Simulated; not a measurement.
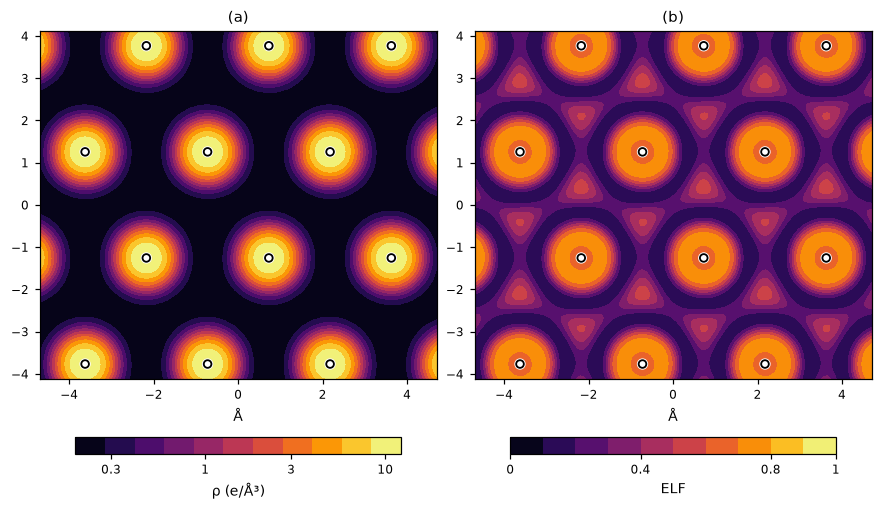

Ti. (a) valence charge density (pseudo); (b) electron localisation function on the (001) plane of the conventional cell. Circles mark the nuclei in the plane (Ti).

Space group P-1; a point of a scan over the structure, not its minimum; computed without spin polarisation; PAW files of the earlier set (soft_1).

All numbers below come from DFT PBEsol, scalar-relativistic, plane waves, PAW.

Core electrons are frozen (PAW), and the valence fields are smoothed inside the atomic spheres.

```cif
data_structure
_symmetry_space_group_name_H-M 'P 1'
_symmetry_Int_Tables_number 1
_cell_length_a 2.9002
_cell_length_b 2.9002
_cell_length_c 13.8439
_cell_angle_alpha 85.327
_cell_angle_beta 84.658
_cell_angle_gamma 60.000
_cell_volume 100.32
loop_
_atom_site_label
_atom_site_type_symbol
_atom_site_fract_x
_atom_site_fract_y
_atom_site_fract_z
_atom_site_occupancy
Ti1 Ti 0.69444 0.74074 0.91667 1
Ti2 Ti 0.91667 0.88889 0.25000 1
Ti3 Ti 0.80556 0.81481 0.58333 1
Ti4 Ti 0.30556 0.25926 0.08333 1
Ti5 Ti 0.19444 0.18519 0.41667 1
Ti6 Ti 0.08333 0.11111 0.75000 1
```

What does the map show?

Answer. The plane passes through Ti nuclei.
Ti–Ti (2.90 Å): the density is about 0.2 e/Å³ at the midpoint; the ELF is about 0.25 at the midpoint: no localised pair shows between them.
Between the atoms the lowest density in this plane is 0.19 e/Å³.
The features right at Ti lie inside the PAW spheres, where the map follows smoothed inner orbitals and isn't to be read closely.

Metal or insulator at this level of theory?

Answer. It is gapless in this calculation (a metal or semimetal).

The PBEsol single point behind this (6 atoms in its input) took 57 s of wall time on 4 threads of Arm Neoverse V2, with a peak memory of 2.2 GiB. Command: `dft run input.yaml --threads 4 --pin off --max-ram 8192MiB --backend cpu --events-out ev --progress --plain --runs-dir out`. The host was shared, so the time is rough. The program was a development build.
